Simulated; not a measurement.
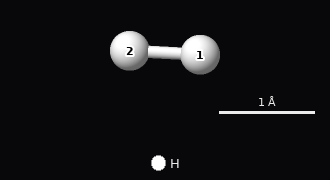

**Figure 1.** The starting structure (ball-and-stick view, seen at a tilt; atoms are numbered from 1 in the order of the input). Bond lengths as drawn: H–H 0.75 Å.

# Geometry relaxation of H2

H2, computed with RKS PBE0-D4/def2-TZVP.

Figures and captions count atoms from 1; the log counts them from 0 in places.

## The input
```yaml
crystal:
  periodic: [false, false, false]
  atoms:
    - {symbol: H, position_ang: [2.400483, -1.146845, -0.227204]}
    - {symbol: H, position_ang: [2.988688, -1.531388, -0.481350]}
basis:
  gaussian: {orbitals: def2-TZVP}
hamiltonian: {xc: pbe0, dispersion: d4}
relax: {f_tol: 0.005, max_steps: 200}
```

Run as:
```bash
dft run in.yaml --threads 8 --pin off --events-out ev --progress --plain --max-ram 19148MiB
```

## The program's output
```
Functional definition: PBE0
  name "PBE0"
  cite "Adamo & Barone, J. Chem. Phys. 110, 6158 (1999) doi:10.1063/1.478522"
  cite "Perdew, Burke & Ernzerhof, Phys. Rev. Lett. 77, 3865 (1996) doi:10.1103/PhysRevLett.77.3865"
  parent pbe
  parameter a = 0.25
  parameter kappa = 0.804
  parameter beta = 0.06672455060314922
  exchange = (1 - a)*pbe_x(kappa = kappa, mu = beta*pi^2/3) + a*exact_x
  correlation = pbe_c(beta = beta)
88 factors; their error is unknown
mean field evaluation 1: about -31.7046 eV, gradient 5.0e0 eV
mean field evaluation 2: about -31.7888 eV, gradient 7.3e-1 eV
mean field evaluation 4: about -31.7886 eV, gradient 6.0e-2 eV
mean field evaluation 8: about -31.7886 eV, gradient 1.7e-5 eV
mean field -31.78862739 eV, -1.1682105094 hartree, gradient 1.7e-5 eV, S^2 0.000000; 0 other end points of the search recorded, 0 dependent functions left out
the calculation of the forces begins
reference -31.78864326 eV, -1.1682110927 hartree; 1, 1 occupied and 11, 11 virtual orbitals, 88 factors
relax step   1: F+E_penalty+E_count = -31.79023433 eV  Δ(F+E_penalty+E_count) = +0.000e0 eV  max|allowed force component| = 3.335e-2 eV/Å  Δτ_max = 0.0000 Å  (15 SCF iters, accepted)
these checks for a lower state are left out or cut short: starts, cluster_reference, orbital_swaps, neighbouring_geometries, increment
88 factors; their error is unknown
mean field -31.78865273 eV, -1.1682114409 hartree, gradient 8.3e-5 eV, S^2 0.000000; 0 other end points of the search recorded, 0 dependent functions left out
the calculation of the forces begins
reference -31.78866860 eV, -1.1682120238 hartree; 1, 1 occupied and 11, 11 virtual orbitals, 88 factors
relax step   2: F+E_penalty+E_count = -31.79025928 eV  Δ(F+E_penalty+E_count) = -2.496e-5 eV  max|allowed force component| = 8.118e-4 eV/Å  Δτ_max = 0.0006 Å  (12 SCF iters, accepted)
88 factors; their error is unknown
mean field evaluation 16: about -31.7887 eV, gradient 8.3e-5 eV
mean field -31.78865273 eV, -1.1682114409 hartree, gradient 8.3e-5 eV, S^2 0.000000; 1 other end points of the search recorded, 0 dependent functions left out
the calculation of the forces begins
reference -31.78866860 eV, -1.1682120238 hartree; 1, 1 occupied and 11, 11 virtual orbitals, 88 factors
Total energy: -31.79027515 eV, -1.1682710634 hartree
Atom 0 at     2.400935    -1.147141    -0.227399 Å, force     0.000812    -0.000531    -0.000351 eV/Å
Atom 1 at     2.988236    -1.531092    -0.481155 Å, force    -0.000812     0.000531     0.000351 eV/Å
Dipole moment:     0.000000    -0.000000    -0.000000 e Å
```

## Trajectory as extended XYZ (Å, eV, eV/Å), 2 frames, from step=1 to step=2
```
2
Properties=species:S:1:pos:R:3:forces:R:3 step=1 energy=-31.79023
H     2.4005   -1.1468   -0.2272    0.0333  -0.0218  -0.0144
H     2.9887   -1.5314   -0.4814   -0.0333   0.0218   0.0144
2
Properties=species:S:1:pos:R:3:forces:R:3 step=2 energy=-31.79026
H     2.4009   -1.1471   -0.2274    0.0008  -0.0005  -0.0004
H     2.9882   -1.5311   -0.4812   -0.0008   0.0005   0.0004
```

## Results in brief

| quantity | value |
| --- | --- |
| outcome | converged |
| total energy | −31.7903 eV |
| mean-field energy | −31.7887 eV |
| dispersion energy | −0.0016 eV |
| SCF solution under orbital rotations | stable |
| largest force (length of the vector) at the end | 0.001 eV/Å |
| dipole moment | 0.00 D |
| hardware | 8 threads of Arm Neoverse V1, 23 GiB of memory available, shared host |
| peak memory | 0.52 GiB |

Run time: the PBE0-D4/def2-TZVP relaxation behind this (2 atoms in its input) took 0.15 s of wall time on 8 threads of Arm Neoverse V1. The machine was shared, and the program was a development build.
